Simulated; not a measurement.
# Structure: ZnPS₃ monolayer

ZnPS₃ monolayer; a = 6.012 Å in the plane. Cell and atoms were relaxed with PBE.

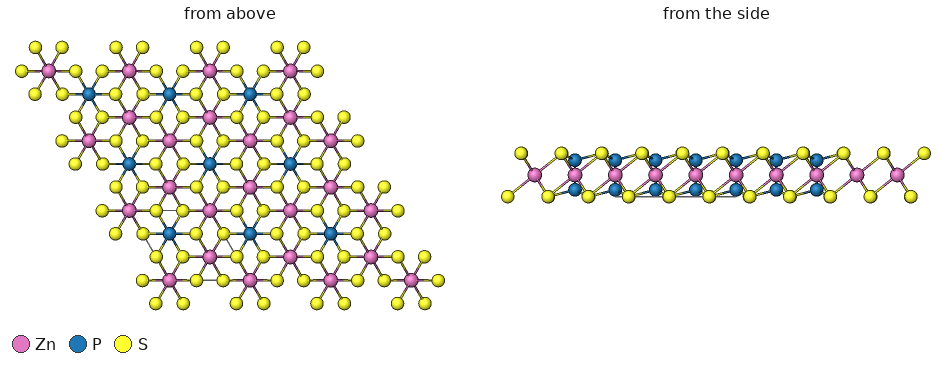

From bottom to top the planes hold S, P, Zn, P, S, and the layer measures 3.23 Å from the lowest to the highest nuclei. Each Zn has six S neighbours, 2.58 Å away, at the corners of an octahedron. Each P has three S and one P neighbours, 2.05–2.21 Å away, at the corners of a distorted tetrahedron. Seen from above, the upper and lower neighbours of Zn show at different places, turned by about 60°, which tells the octahedron from a prism.

The run (cell relaxation, PBE, ZnPS3, 10 atoms, k-mesh 7×7×1, cutoff 420 eV) took 72 s on 4 threads of Arm Neoverse V1, shared host.
